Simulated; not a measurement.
## Charge state −1 of V_Sr in SrO (Fm-3m)

How does the lattice of SrO (Fm-3m) respond to V_Sr at charge −1, and which states lie at the filling edge? The model is a cell of 64 host atoms with 1 Sr taken out.

Program: an electronic-structure code. Level of theory: plane-wave PAW DFT, r2SCAN; relaxation and single points of a defect supercell at fixed charge in a uniform background. Results are calculated unless marked as measured.

## Step 1: Starting point

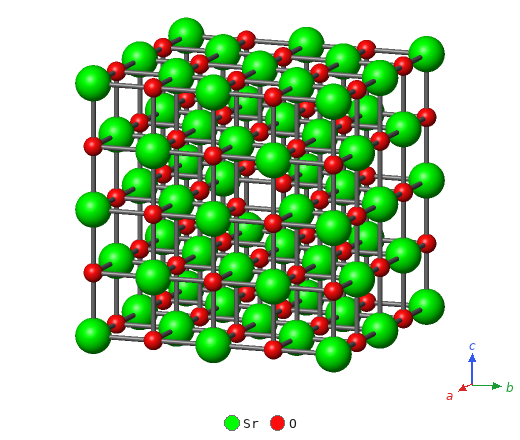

Start, viewed slightly off an axis; strontium green, oxygen red. Some periodic images of atoms are drawn too.

The cell holds 63 atoms: 31 Sr and 32 O. Cell: a = 10.321 Å, b = 10.321 Å, c = 10.321 Å, α = 90.0°, β = 90.0°, γ = 90.0°. It derives from SrO (space group Fm-3m). Nearest the centre at fractional (0.250, 0.500, 0.500): O16 at 2.58 Å, O30 at 2.58 Å, O31 at 2.58 Å, O23 at 2.58 Å, O28 at 2.58 Å, O60 at 2.58 Å, Sr10 at 3.65 Å, Sr4 at 3.65 Å. The cell carries charge −1.

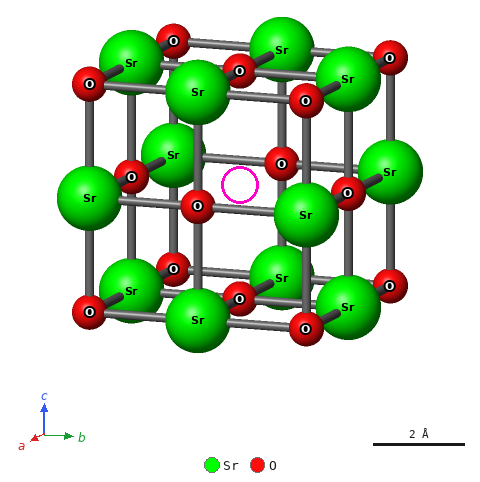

The atoms within 5 Å of the centre. A ring marks the centre wherever it is empty.

Structure file:

```xyz
63
Lattice="10.3205 0.0000 0.0000 0.0000 10.3205 0.0000 0.0000 0.0000 10.3205" Properties=species:S:1:pos:R:3 pbc="T T T"
Sr    0.0000    0.0000    2.5801
Sr    0.0000    2.5801    0.0000
Sr    2.5801    0.0000    0.0000
Sr    2.5801    2.5801    2.5801
O     0.0000    0.0000    0.0000
O     0.0000    2.5801    2.5801
O     2.5801    0.0000    2.5801
O     2.5801    2.5801    0.0000
Sr    0.0000    0.0000    7.7404
Sr    0.0000    2.5801    5.1603
Sr    2.5801    0.0000    5.1603
Sr    2.5801    2.5801    7.7404
O     0.0000    0.0000    5.1603
O     0.0000    2.5801    7.7404
O     2.5801    0.0000    7.7404
O     2.5801    2.5801    5.1603
Sr    0.0000    5.1603    2.5801
Sr    0.0000    7.7404    0.0000
Sr    2.5801    5.1603    0.0000
Sr    2.5801    7.7404    2.5801
O     0.0000    5.1603    0.0000
O     0.0000    7.7404    2.5801
O     2.5801    5.1603    2.5801
O     2.5801    7.7404    0.0000
Sr    0.0000    5.1603    7.7404
Sr    0.0000    7.7404    5.1603
Sr    2.5801    7.7404    7.7404
O     0.0000    5.1603    5.1603
O     0.0000    7.7404    7.7404
O     2.5801    5.1603    7.7404
O     2.5801    7.7404    5.1603
Sr    5.1603    0.0000    2.5801
Sr    5.1603    2.5801    0.0000
Sr    7.7404    0.0000    0.0000
Sr    7.7404    2.5801    2.5801
O     5.1603    0.0000    0.0000
O     5.1603    2.5801    2.5801
O     7.7404    0.0000    2.5801
O     7.7404    2.5801    0.0000
Sr    5.1603    0.0000    7.7404
Sr    5.1603    2.5801    5.1603
Sr    7.7404    0.0000    5.1603
Sr    7.7404    2.5801    7.7404
O     5.1603    0.0000    5.1603
O     5.1603    2.5801    7.7404
O     7.7404    0.0000    7.7404
O     7.7404    2.5801    5.1603
Sr    5.1603    5.1603    2.5801
Sr    5.1603    7.7404    0.0000
Sr    7.7404    5.1603    0.0000
Sr    7.7404    7.7404    2.5801
O     5.1603    5.1603    0.0000
O     5.1603    7.7404    2.5801
O     7.7404    5.1603    2.5801
O     7.7404    7.7404    0.0000
Sr    5.1603    5.1603    7.7404
Sr    5.1603    7.7404    5.1603
Sr    7.7404    5.1603    5.1603
Sr    7.7404    7.7404    7.7404
O     5.1603    5.1603    5.1603
O     5.1603    7.7404    7.7404
O     7.7404    5.1603    7.7404
O     7.7404    7.7404    5.1603
```

The host's dielectric constants go in as inputs: 3.86 for the electrons alone, 21.43 with the ions, computed on the host (DFPT, PBEsol, on the r2SCAN cell), and a cell off the functional's own equilibrium shifts the ionic part.

The cell's shortest repeat is 10.3 Å.

The total moment is held at 1 μB.

## Step 2: Geometry, r2SCAN

Each atom starts 0.05 Å or so off its site in a random direction: a symmetric start keeps its symmetry, and would miss off-centre moves and Jahn–Teller distortions. Forces are taken at one point at (¼, ¼, ¼). The cell holds 1 electron more than the neutral one, with a uniform background that keeps it neutral on the whole. The electron count is odd, so at least one spin is unpaired; this run locks the moment at 1 μB.

Contents of qm1_M1.relax/input.yaml:

```yaml
crystal:
  lattice:
    - [5.16027195, 0.0, 0.0]
    - [0.0, 5.16027195, 0.0]
    - [0.0, 0.0, 5.16027195]
  atoms:
    - { symbol: Sr, position: [0.0, 0.0, 0.5] }
    - { symbol: Sr, position: [0.0, 0.5, 0.0] }
    - { symbol: Sr, position: [0.5, 0.0, 0.0] }
    - { symbol: Sr, position: [0.5, 0.5, 0.5] }
    - { symbol: O, position: [0.0, 0.0, 0.0] }
    - { symbol: O, position: [0.0, 0.5, 0.5] }
    - { symbol: O, position: [0.5, 0.0, 0.5] }
    - { symbol: O, position: [0.5, 0.5, 0.0] }
  supercell: [2, 2, 2]
  defects: [{ vacancy: 26 }]
total_charge: -1
basis:
  ecutwfc: 500
  xc_grid: 2
hamiltonian:
  xc: r2scan
  pseudopotentials: { kind: paw, paw: { folder: soft_1 } }
kpoints:
  mp_grid: { grid: [1, 1, 1], shift: [0.25, 0.25, 0.25] }
magnetization:
  spin_polarized: true
  initial_magnetization: 1
  spin_locking: { lock_magnetization: hard }
scf:
  occupations: { method: fixed }
  max_iter: 100
output:
  forces: true
  charged_corrections: { epsilon: 3.86, static_epsilon: 21.43 }
relax:
  f_tol: 0.02
  max_steps: 80
  random_displacement: { amplitude: 0.05, seed: 6027 }
checkpoint:
  write: "../qm1_M1.relax.run"
  compress: false
  write_wavefunctions: true
  write_every: 100000
```

Command:

```sh
$ dft run input.yaml --threads 4 --pin off --max-ram 15073MiB --backend cpu --events-out ev --progress --plain --runs-dir out
```

Numbers of over 12 decimals in the logs are rounded to 6 here.

Output:

```text
[... repeated set-up lines and file paths are left out, and long positions are rounded to six places ...]
Warning: This run holds its total moment fixed (magnetization.spin_locking.lock_magnetization: hard) and mixes its density by anderson or broyden (scf.mixing.algorithm, typed or taken by auto). [...]
Engine: dft, aarch64-unknown-linux-gnu
Pseudopotentials: kind: paw
Pseudopotential: Sr, paw, valence charge 10, recommended cutoff 500 eV (meta_gga), soft_1/Sr.paw
Pseudopotential: O, paw, valence charge 6, recommended cutoff 500 eV (meta_gga), soft_1/O.paw
Functional definition: r2SCAN
  parameter k0 = 0.174
  parameter k1 = 0.065
  parameter a1 = 4.9479
  exchange = r2scan_x(k0 = k0, k1 = k1, a1 = a1)
  correlation = r2scan_c
Crystal: 63 atoms, lattice volume = 1099.279 Å³
Basis set: ecut = 500 eV, 28017 PW (Γ), exchange–correlation on 160×160×160 points (8 copies of the dense FFT grid, shifted against one another)
Bands: 315, of which v1, the nominal top of the filled ones, is band 252 counted from 1 (251 counted from 0)
Symmetry: 1 space group operations
k-points: 1
Non-local potential: Sr, projectors of the file, l = 0: 3, l = 1: 2, l = 2: 2
Non-local potential: O, projectors of the file, l = 0: 2, l = 1: 2, l = 2: 1
PAW form: soft (Blöchl's): semilocal exchange-correlation on the pseudo side does not see the compensation charge
PAW frozen core: Sr, regenerated for the run's functional (the file was generated under x = pbe(κ = 0.804, μ = 0.219515), c = pbe(β = 0.066725))
PAW frozen core: O, regenerated for the run's functional (the file was generated under x = pbe(κ = 0.804, μ = 0.219515), c = pbe(β = 0.066725))
PAW one-centre angular grid: Sr, 302 points (default); XC on 160 Gauss nodes
PAW one-centre angular grid: O, 302 points (default); XC on 160 Gauss nodes
Initial density: superposition of atomic densities (chi_scale 0.1, normalization cell, long waves kept (reshape's long-wave potential 0.30 eV rms))
Starting moments: Σ|m| = 1 μB on 63 of 63 sites
Initial wavefunctions: pseudopotential atomic-orbital guess
Functional: x = r2scan, c = r2scan; τ floored in thin density (d = 2e-4 eV/Å³)
SCF iter   1: F=—  HF=-128496.942126 eV  |F-HF|=—  |Δ(HF+E_count)|=         —  Δρ=4.13e-2 (↑3.86e-2 ↓4.13e-2)  dr2=6.03e1  dr2_τ=6.04e-1  dr2_m=2.07e-1  M=1.000 μB ∫|m|=1.109 μB  β_m=1.20  ethr=3.10e-3  ⟨swp⟩=7.0  Hψ=2263  notcnv=0  defer=114
preconditioner: auto → Resta (q_TF=auto, 2.395 Å⁻¹)  ε∞=3.3  [insulator: Δε(μ)=0.040 eV  Ē_g=15.647 eV  n_scr=250 (ndim 8)  ℏωp=23.5 eV  f_vac=0.002  ε∞_Penn≈3.3]
spin=Collinear: Resta preconditioning applied to the charge; magnetization (m = ρ↑ − ρ↓) channel mixes plain (no charge-response kernel on spin).
SCF iter   2: F=—  HF=-128492.052582 eV  |F-HF|=—  |Δ(HF+E_count)|=    4.89e0  Δρ=1.93e-2 (↑1.56e-2 ↓1.93e-2)  dr2=1.34e1  dr2_τ=2.87e-1  dr2_m=3.73e-1  M=1.000 μB ∫|m|=1.238 μB  β_m=1.20  ethr=3.10e-3  ⟨swp⟩=3.5  Hψ=1218  notcnv=0  defer=120  κ⁻¹=1.0e0(r=1)
SCF iter   3: F=—  HF=-128492.346882 eV  |F-HF|=—  |Δ(HF+E_count)|=   2.94e-1  Δρ=1.22e-2 (↑1.09e-2 ↓1.22e-2)  dr2=6.63e0  dr2_τ=6.52e-2  dr2_m=1.24e-1  M=1.000 μB ∫|m|=1.218 μB  β_m=1.20  ethr=2.66e-3  ⟨swp⟩=2.0  Hψ=669  notcnv=0  defer=120  κ⁻¹=1.2e-1(r=2)
SCF iter   4: F=—  HF=-128493.480175 eV  |F-HF|=—  |Δ(HF+E_count)|=    1.13e0  Δρ=1.40e-2 (↑7.48e-3 ↓1.40e-2)  dr2=4.98e0  dr2_τ=6.96e-2  dr2_m=3.90e-1  M=1.000 μB ∫|m|=1.346 μB  β_m=1.20  ethr=1.32e-3  ⟨swp⟩=2.5  Hψ=796  notcnv=0  defer=122  κ⁻¹=9.6e-2(r=3)
SCF iter   5: F=—  HF=-128493.691372 eV  |F-HF|=—  |Δ(HF+E_count)|=   2.11e-1  Δρ=8.92e-3 (↑6.12e-3 ↓8.92e-3)  dr2=3.01e0  dr2_τ=2.34e-2  dr2_m=8.13e-2  M=1.000 μB ∫|m|=1.285 μB  β_m=1.20  ethr=9.90e-4  ⟨swp⟩=2.0  Hψ=799  notcnv=0  defer=120  κ⁻¹=7.7e-3(r=4)
SCF iter   6: F=—  HF=-128494.227286 eV  |F-HF|=—  |Δ(HF+E_count)|=   5.36e-1  Δρ=1.60e-2 (↑3.15e-3 ↓1.60e-2)  dr2=3.93e0  dr2_τ=7.95e-2  dr2_m=6.33e-1  M=1.000 μB ∫|m|=1.383 μB  β_m=1.20  ethr=5.99e-4  ⟨swp⟩=3.0  Hψ=1003  notcnv=0  defer=122  κ⁻¹=1.9e-3(r=5)
SCF iter   7: F=—  HF=-128494.066837 eV  |F-HF|=—  |Δ(HF+E_count)|=   1.60e-1  Δρ=7.38e-3 (↑1.60e-3 ↓7.38e-3)  dr2=9.48e-1  dr2_τ=1.38e-2  dr2_m=1.29e-1  M=1.000 μB ∫|m|=1.297 μB  β_m=1.20  ethr=5.99e-4  ⟨swp⟩=2.0  Hψ=909  notcnv=0  defer=123  κ⁻¹=1.4e-3(r=6)
SCF iter   8: F=—  HF=-128494.081535 eV  |F-HF|=—  |Δ(HF+E_count)|=   1.47e-2  Δρ=7.43e-3 (↑1.32e-3 ↓7.43e-3)  dr2=8.92e-1  dr2_τ=1.47e-2  dr2_m=1.39e-1  M=1.000 μB ∫|m|=1.278 μB  β_m=1.20  ethr=1.88e-4  ⟨swp⟩=2.0  Hψ=691  notcnv=0  defer=123  κ⁻¹=1.0e-3(r=7)
SCF iter   9: F=—  HF=-128494.095304 eV  |F-HF|=—  |Δ(HF+E_count)|=   1.38e-2  Δρ=6.72e-3 (↑9.17e-4 ↓6.72e-3)  dr2=7.59e-1  dr2_τ=1.18e-2  dr2_m=1.11e-1  M=1.000 μB ∫|m|=1.280 μB  β_m=1.20  ethr=1.77e-4  ⟨swp⟩=2.0  Hψ=525  notcnv=0  defer=122  κ⁻¹=5.4e-4(r=8)
SCF iter  10: F=—  HF=-128494.081537 eV  |F-HF|=—  |Δ(HF+E_count)|=   1.38e-2  Δρ=6.14e-3 (↑5.71e-4 ↓6.14e-3)  dr2=6.30e-1  dr2_τ=9.34e-3  dr2_m=9.46e-2  M=1.000 μB ∫|m|=1.259 μB  β_m=1.20  ethr=1.51e-4  ⟨swp⟩=1.5  Hψ=516  notcnv=0  defer=122  κ⁻¹=2.7e-4(r=8)
SCF iter  11: F=—  HF=-128494.104674 eV  |F-HF|=—  |Δ(HF+E_count)|=   2.31e-2  Δρ=7.18e-3 (↑3.45e-4 ↓7.18e-3)  dr2=8.27e-1  dr2_τ=1.26e-2  dr2_m=1.30e-1  M=1.000 μB ∫|m|=1.285 μB  β_m=1.20  ethr=1.25e-4  ⟨swp⟩=1.5  Hψ=528  notcnv=0  defer=121  κ⁻¹=2.5e-4(r=8)
SCF iter  12: F=—  HF=-128494.089323 eV  |F-HF|=—  |Δ(HF+E_count)|=   1.54e-2  Δρ=5.76e-3 (↑1.83e-4 ↓5.76e-3)  dr2=5.55e-1  dr2_τ=8.07e-3  dr2_m=8.25e-2  M=1.000 μB ∫|m|=1.275 μB  β_m=1.20  ethr=1.25e-4  ⟨swp⟩=1.0  Hψ=514  notcnv=0  defer=121  κ⁻¹=6.1e-5(r=8)
SCF iter  13: F=—  HF=-128494.081453 eV  |F-HF|=—  |Δ(HF+E_count)|=   7.87e-3  Δρ=4.80e-3 (↑1.36e-4 ↓4.80e-3)  dr2=3.83e-1  dr2_τ=5.64e-3  dr2_m=5.77e-2  M=1.000 μB ∫|m|=1.253 μB  β_m=1.20  ethr=1.10e-4  ⟨swp⟩=1.0  Hψ=591  notcnv=0  defer=116  κ⁻¹=6.3e-5(r=8)
SCF iter  14: F=—  HF=-128494.084364 eV  |F-HF|=—  |Δ(HF+E_count)|=   2.91e-3  Δρ=5.29e-3 (↑1.34e-4 ↓5.29e-3)  dr2=4.70e-1  dr2_τ=6.94e-3  dr2_m=7.05e-2  M=1.000 μB ∫|m|=1.264 μB  β_m=1.20  ethr=7.62e-5  ⟨swp⟩=1.0  Hψ=514  notcnv=0  defer=116  κ⁻¹=6.7e-5(r=8)
SCF iter  15: F=—  HF=-128494.084978 eV  |F-HF|=—  |Δ(HF+E_count)|=   6.14e-4  Δρ=6.13e-3 (↑1.14e-4 ↓6.13e-3)  dr2=6.28e-1  dr2_τ=9.20e-3  dr2_m=9.48e-2  M=1.000 μB ∫|m|=1.269 μB  β_m=1.20  ethr=7.62e-5  ⟨swp⟩=1.0  Hψ=514  notcnv=0  defer=116  κ⁻¹=1.6e-5(r=8)
[...]
SCF iter  12: F=—  HF=-128495.684500 eV  |F-HF|=—  |Δ(HF+E_count)|=  6.98e-10  Δρ=2.56e-6 (↑2.24e-7 ↓2.56e-6)  dr2=1.17e-7  dr2_τ=1.61e-9  dr2_m=1.56e-8  M=1.000 μB ∫|m|=1.219 μB  β_m=1.20  ethr=1.99e-11  ⟨swp⟩=3.5  Hψ=1490  notcnv=0  κ⁻¹=5.4e-8(r=8)
SCF iter  13: F=—  HF=-128495.684500 eV  |F-HF|=—  |Δ(HF+E_count)|=  2.62e-10  Δρ=2.49e-6 (↑1.49e-7 ↓2.49e-6)  dr2=1.10e-7  dr2_τ=1.61e-9  dr2_m=1.53e-8  M=1.000 μB ∫|m|=1.219 μB  β_m=1.20  ethr=1.99e-11  ⟨swp⟩=2.5  Hψ=1133  notcnv=0  κ⁻¹=2.1e-7(r=8)
SCF iter  14: F=—  HF=-128495.684500 eV  |F-HF|=—  |Δ(HF+E_count)|=  2.62e-10  Δρ=1.22e-6 (↑8.13e-8 ↓1.22e-6)  dr2=2.58e-8  dr2_τ=3.79e-10  dr2_m=3.69e-9  M=1.000 μB ∫|m|=1.219 μB  β_m=1.20  ethr=1.99e-11  ⟨swp⟩=1.0  Hψ=1152  notcnv=0  κ⁻¹=7.7e-8(r=8)
SCF iter  15: F=-128495.684500 eV  HF=-128495.684500 eV  |F-HF|=9.60e-10  |Δ(HF+E_count)|=  5.82e-11  Δρ=2.74e-7 (↑4.35e-8 ↓2.74e-7)  dr2=1.25e-9  dr2_τ=1.97e-11  dr2_m=2.03e-10  M=1.000 μB ∫|m|=1.219 μB  ethr=5.14e-12  ⟨swp⟩=2.0  Hψ=656  notcnv=0
SCF 7 converged in 15 iterations: F = -128495.684500 eV  dr2 = 1.25e-9
relax step   7: F+E_penalty+E_count = -128495.68449953 eV  Δ(F+E_penalty+E_count) = -2.571e-5 eV  max|allowed force component| = 1.710e-3 eV/Å  Δτ_max = 0.0010 Å  (15 SCF iters, accepted)
NSCF: frozen V_eff on 1 k-points
the search or the solves at the SCF's close may have found levels that the self-consistency loop had missed (the run counts none). By its estimate they hold under 1e-12 electrons; where the run keeps them, the occupations were computed again with them
the band table was solved once a step of the walk had ended and its energy, with any forces and stress, was formed, with the checks that follow a solve (3236 applications of the Hamiltonian). They found nothing against the state; [...]
iter 1 solved again at ethr=1.00e-12 eV; its pass at ethr=3.10e-3 eV (dr2=2.67e-9 eV) is discarded
SCF iter   1: F=—  HF=-128495.684500 eV  |F-HF|=—  |Δ(HF+E_count)|=         —  Δρ=2.80e-7 (↑3.83e-8 ↓2.80e-7)  dr2=1.40e-9  dr2_τ=2.10e-11  dr2_m=1.92e-10  M=1.000 μB ∫|m|=1.219 μB  β_m=1.20  ethr=1.00e-12  ⟨swp⟩=2.0  Hψ=2252  notcnv=0
SCF iter   2: F=—  HF=-128495.684500 eV  |F-HF|=—  |Δ(HF+E_count)|=  1.02e-10  Δρ=1.50e-6 (↑7.67e-8 ↓1.50e-6)  dr2=3.47e-8  dr2_τ=6.32e-10  dr2_m=6.03e-9  M=1.000 μB ∫|m|=1.219 μB  β_m=1.20  ethr=1.00e-12  ⟨swp⟩=2.0  Hψ=1073  notcnv=0  κ⁻¹=1.0e0(r=1)
SCF iter   3: F=-128495.684500 eV  HF=-128495.684500 eV  |F-HF|=2.71e-9  |Δ(HF+E_count)|=  4.37e-11  Δρ=4.44e-7 (↑3.42e-8 ↓4.44e-7)  dr2=3.45e-9  dr2_τ=5.15e-11  dr2_m=4.80e-10  M=1.000 μB ∫|m|=1.219 μB  ethr=1.00e-12  ⟨swp⟩=2.0  Hψ=940  notcnv=0
SCF 8 converged in 3 iterations: F = -128495.684500 eV  dr2 = 3.45e-9
NSCF: frozen V_eff on 1 k-points
the band table was solved once a step of the walk had ended and its energy, with any forces and stress, was formed, with the checks that follow a solve (2056 applications of the Hamiltonian). They found nothing against the state; [...]
SCF converged after 3 iterations
Stability not checked: this state was not tested for a lower state beside it, because the mixer in use, unlike msr1, does not test its closes by its own steps (another_mixer; see scf.mixing.algorithm and scf.lower_state_search)
Magnetization: 1.0000 μB (252.0000 up, 251.0000 down)
Absolute magnetization: 1.2168 μB (∫|ρ↑−ρ↓|, with the PAW one-centre terms)
Spin contamination: 0.0064 ħ² per cell (⟨S²⟩ above its minimum at these occupations)
Per-site moments (μB) at R_I (Å): [(-5.817598732366421e-5, 1.059415), (-5.82984714211476e-5, 1.059214), (-0.000120116, 1.057215), [... 60 left out ...]
Free energy (F): -128495.684500 eV
Harris-Foulkes:  -128495.684500 eV  (|F-HF|=2.71e-9)
Internal energy: -128495.684500 eV  (E = F + TS)
E sigma→0 (E₀):  -128495.684500 eV
Fermi energy:    7.383530 (↑ 6.984549, ↓ 7.383530) eV
--- Per-component energies (eV) ---
  E_band       = -2379.284819
  E_kinetic    = 12750.653316
  E_local      = -28898.838798  (includes V_loc(G=0)·N_el)
  E_nonlocal   = 8867.865287
  E_hartree    = 7919.396996
  E_xc         = -7457.675157
  E_vxc        = -8662.512858  (∫ρ·V_xc dr)
  E_paw        = -89329.516050  (= ΣΔE_a)
  E_vpaw       = -2773.660875  (= ΣTr[D̂ρ^β])
  E_aug_tail   = 0.008701  (compensation charges beyond the density's cutoff)
  E_vtau       = 498.406410  (kinetic-family band-sum trace: ∫τ·v_τ [+ j·A + Jᵃ·Aᵃ] dr)
  E_ewald      = -32342.029557
  E_core_change = -5.549238  (= ΣΔE_core)
  E_smearing   = -0.000000  (= −TS)
  E_closure    = -0.000000  (closes the sum)
  E_deformation_potential = -18.090653  (in the stress; not in F)
  Σ components = -128495.684500   (vs F -128495.684500, Δ=0.00e0)
--- Forces (eV/Å), atoms counted from 1 ---
  atom   1  Sr    -0.00000454    -0.00030496     0.00007786
  atom   2  Sr     0.00010622     0.00067372    -0.00085915
  [... 1 atom left out ...]
  atom   4  Sr     0.00040846    -0.00074698    -0.00234305
  [... 5 atoms left out ...]
  atom  10  Sr     0.00069281     0.00034395    -0.00065726
  [... 5 atoms left out ...]
  atom  16  O      0.00099209    -0.00133474    -0.00108877
  [... 3 atoms left out ...]
  atom  20  Sr    -0.00010766     0.00098517    -0.00244439
  [... 2 atoms left out ...]
  atom  23  O      0.00130278    -0.00007305    -0.00149805
  [... 3 atoms left out ...]
  atom  27  Sr     0.00056687     0.00095260     0.00054715
  atom  28  O      0.00112795     0.00098188    -0.00018399
  [... 1 atom left out ...]
  atom  30  O      0.00092324     0.00013466     0.00033755
  atom  31  O     -0.00049836     0.00098999    -0.00046704
  [... 28 atoms left out ...]
  atom  60  O     -0.00059184    -0.00055217    -0.00062837
  [... 3 atoms left out ...]
  max |Σ_I F_I| component: 4.78e-2 eV/Å
--- Charged-cell corrections in eV (Makov–Payne, q = -1.000 e, ε = 21.430) ---
  F (periodic)     = -128495.684500  (uncorrected; the corrections below are reported, never added to it)
  E_corr1          = +0.092364  (monopole, q²α_M/2εL)
  F Makov-Payne    = -128495.592136  (F + E_corr1; no measured alignment; for a localised charge, not one spread in a band: unchecked)
  no potential alignment in this run, which stands beside a crystal: run the host's input off dft write-host-input, and read the two finished runs by dft place-levels (neither reads a slab, a wire or a sheet, whose cell leaves a vacuum)
--- Band table (eV) ---
  k-point 0 ↑: bands = ["-26.2508", "-26.2219", "-26.2148", "-26.2136", [... 307 left out ...] "15.1913", "15.1991", "15.2901", "15.2914"]
  k-point 0 ↓: bands = ["-26.2516", "-26.2227", "-26.2157", "-26.2147", [... 307 left out ...] "15.1982", "15.2059", "15.2911", "15.2948"]
--- Relaxed structure (7 steps of the walk, 6 accepted, 0 SCFs on fresh bases) ---
  F+E_penalty+E_count = -128495.68449953 eV   max|allowed force component| = 1.710e-3 eV/Å
  atoms:
    - { symbol: Sr, position: [0.001267, -0.000102, 0.250583] }
    - { symbol: Sr, position: [0.001296, 0.251031, -0.000567] }
    [... 1 atom left out ...]
    - { symbol: Sr, position: [0.250017, 0.254083, 0.253995] }
    [... 5 atoms left out ...]
    - { symbol: Sr, position: [0.004211, 0.254349, 0.499367] }
    [... 5 atoms left out ...]
    - { symbol: O, position: [0.248697, 0.231654, 0.500330] }
    [... 3 atoms left out ...]
    - { symbol: Sr, position: [0.250195, 0.745108, 0.254476] }
    [... 2 atoms left out ...]
    - { symbol: O, position: [0.250896, 0.498556, 0.231224] }
    [... 3 atoms left out ...]
    - { symbol: Sr, position: [0.250359, 0.745574, 0.745453] }
    - { symbol: O, position: [-0.018251, 0.500716, 0.498095] }
    [... 1 atom left out ...]
    - { symbol: O, position: [0.251621, 0.499242, 0.767946] }
    - { symbol: O, position: [0.249450, 0.768359, 0.501006] }
    [... 28 atoms left out ...]
    - { symbol: O, position: [0.518576, 0.501475, 0.498823] }
    [... 3 atoms left out ...]
```

Wall time 11 min (4 threads of Arm Neoverse V2, shared host); peak memory 4.9 GiB.

(Part 1 of 2 ends here.)

[Logs are printed without paths, hosts, clocks, repeated set-up lines and the standing remarks that a program may print on its own settings, such as how far it seeks lower states.]

[Hosts, paths, dates, database ids (printed as entryN), source tags and the programs' standing remarks are cut or masked in the printed files.]

[A defect's name tells the site on which it was built; relaxed atoms can leave that site.]

[For some hosts the program warned that the k-mesh of the response run may be too coarse for force constants and the static dielectric constant; such warnings are not shown here.]
